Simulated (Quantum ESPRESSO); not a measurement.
## Energy of CaWO$_{4}$ along an even scaling of the cell

System: CaWO$_{4}$ (12 atoms in the cell).
Method: Kohn-Sham DFT of a periodic cell, PBEsol, GBRV 1.5 PBEsol, no spin polarisation (Quantum ESPRESSO 7.5).

The 7 runs differ only in the geometry, by an even scaling of the cell at fixed fractional positions. The structure derives from an entry of the Crystallography Open Database.

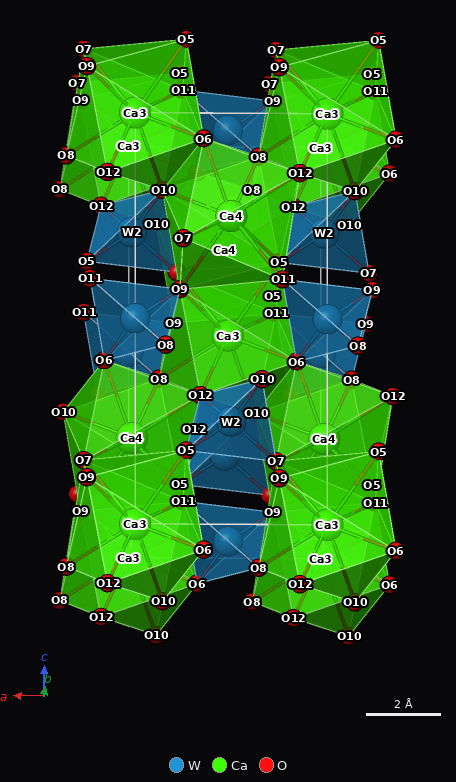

Figure 1. The structure of run 4 (polyhedral view of the cell 2 times as large as that of the calculation, set on its symmetry axes, seen at an oblique angle; polyhedra are completed across the faces of the cell; atoms are numbered from 1 in the order of the input). An atom can appear more than once, as a periodic image.

## Input of run 4
```
&CONTROL
  calculation = 'scf'
  prefix = 'pwscf'
  outdir = './tmp'
  pseudo_dir = './pseudo'
  tstress = .true.
  disk_io = 'nowf'
/
&SYSTEM
  ibrav = 0
  nat = 12
  ntyp = 3
  ecutwfc = 56
  ecutrho = 448
  nbnd = 62
  occupations = 'smearing'
  smearing = 'fd'
  degauss = 0.00367493
/
&ELECTRONS
  conv_thr = 2.4d-09
  electron_maxstep = 120
  mixing_beta = 0.5
/
ATOMIC_SPECIES
W    183.8400 w_pbesol_v1.2.uspp.F.UPF
Ca    40.0780 ca_pbesol_v1.uspp.F.UPF
O     15.9990 o_pbesol_v1.2.uspp.F.UPF
CELL_PARAMETERS angstrom
  -2.6223985000    2.6223985000    5.6906500000
   2.6223985000   -2.6223985000    5.6906500000
   2.6223985000    2.6223985000   -5.6906500000
ATOMIC_POSITIONS crystal
W      0.5000000000    0.5000000000    0.0000000000
W      0.2500000000    0.7500000000    0.5000000000
Ca     0.0000000000    0.0000000000    0.0000000000
Ca     0.7500000000    0.2500000000    0.5000000000
O      0.3183800000    0.9050100000    0.8906700000
O      0.1777100000    0.5683800000    0.9133700000
O      0.0143400000    0.4277100000    0.1093300000
O      0.6550100000    0.2643400000    0.0866300000
O      0.4316200000    0.3449900000    0.6093300000
O      0.5722900000    0.6816200000    0.5866300000
O      0.7356600000    0.8222900000    0.3906700000
O      0.0949900000    0.9856600000    0.4133700000
K_POINTS automatic
4 4 4 0 0 0
```

Command:
```bash
OMP_NUM_THREADS=1 mpirun -n 2 pw.x -nk 2 -in pw.in > pw.out
```

Lattice vectors (Å) and fractional positions of run 4:
```
  -2.622399    2.622399    5.690650
   2.622399   -2.622399    5.690650
   2.622399    2.622399   -5.690650
W   0.500000  0.500000  0.000000
W   0.250000  0.750000  0.500000
Ca  0.000000  0.000000  0.000000
Ca  0.750000  0.250000  0.500000
O   0.318380  0.905010  0.890670
O   0.177710  0.568380  0.913370
O   0.014340  0.427710  0.109330
O   0.655010  0.264340  0.086630
O   0.431620  0.344990  0.609330
O   0.572290  0.681620  0.586630
O   0.735660  0.822290  0.390670
O   0.094990  0.985660  0.413370
```

Run 3 differs from it as follows:
```diff
-  -2.6223985000    2.6223985000    5.6906500000
-   2.6223985000   -2.6223985000    5.6906500000
-   2.6223985000    2.6223985000   -5.6906500000
+  -2.6047979798    2.6047979798    5.6524565673
+   2.6047979798   -2.6047979798    5.6524565673
+   2.6047979798    2.6047979798   -5.6524565673
```

## Results, with one run withheld

| run | volume per atom (Å³) | free energy per atom, from the lowest run given (meV) | pressure (GPa) | gap on the mesh (eV) |
| --- | --- | --- | --- | --- |
| 1 | 12.262 | 78.78 | 21.73 | 4.72 |
| 2 | 12.523 | 47.64 | 16.26 | 4.61 |
| 3 | 12.784 | ? | ? | ? |
| 4 | 13.045 | 9.96 | 6.86 | 4.40 |
| 5 | 13.306 | 1.86 | 2.84 | 4.30 |
| 6 | 13.567 | 0.00 | −0.80 | 4.20 |
| 7 | 13.828 | 3.77 | −4.08 | 4.11 |

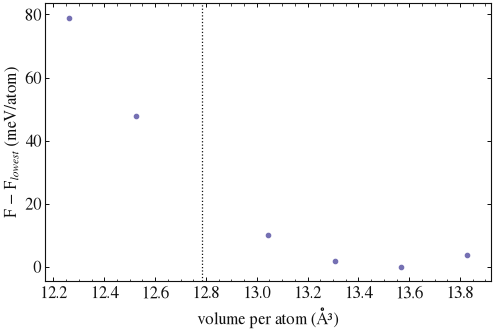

Figure 2. Free energy per atom of the runs given; the dotted line marks run 3.

What should run 3 give?

A cubic polynomial in V^(−2/3) (the Birch–Murnaghan form), fitted to the 6 runs given, misses them by under 0.01 meV per atom. With x = V^(−2/3) − 0.18024 Å⁻², it reads F = 8.9645 + 4510.1 x + 5.6243e+05 x² + 3.7061e+05 x³ (meV per atom). At run 3 it gives 24.97 meV per atom, and the run itself gives 24.98. The slope of the fit gives a pressure −dF/dV of 11.48 GPa there, and the run prints 11.32 GPa. The two needn't agree exactly: the fit is approximate, and the printed stress is taken on a finite basis. The fit has its minimum at 13.519 Å³ per atom, where V d²F/dV² gives 183 GPa. Cell shape and fractional positions are held, so this is the stiffness under even scaling; the relaxed bulk modulus wasn't computed. The gap on the mesh goes, without turning, from 4.72 eV in run 1 to 4.11 eV in run 7; run 3 has 4.51 eV. These are gaps of this functional on this mesh, which can miss the band edges; they aren't the measured gap.

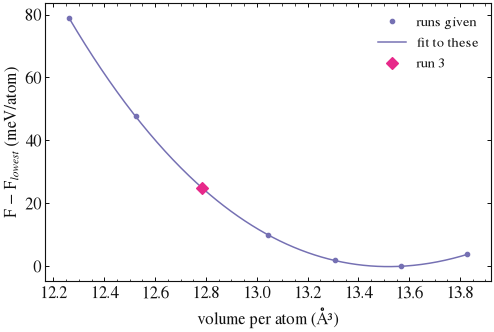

Figure 3. The fit and the withheld run.

## Some lines of the output (run 3)
```
[...]
     total energy              =    -725.95862753 Ry
     total energy              =    -726.73851720 Ry
     total energy              =    -726.75351479 Ry
     total energy              =    -726.75545448 Ry
     total energy              =    -726.75576583 Ry
     total energy              =    -726.75580300 Ry
     total energy              =    -726.75580240 Ry
     total energy              =    -726.75580343 Ry
     total energy              =    -726.75580348 Ry
     the Fermi energy is     8.7462 ev
!    total energy              =    -726.75580349 Ry
     The total energy is F=E-TS. E is the sum of the following terms:
     Computing stress (Cartesian axis) and pressure
          total   stress  (Ry/bohr**3)                   (kbar)     P=      113.19
```

Notes on the run: negative rho. Spin–orbit coupling is left out, which matters for W.

Run times: 7 timed runs behind this (PBEsol single point; inputs of 12 atoms) needed 1.7 to 2.3 min of wall time each (median 2.2 min), on 2 MPI ranks of Intel Xeon Platinum 8488C (Sapphire Rapids). The hosts were shared with other jobs.
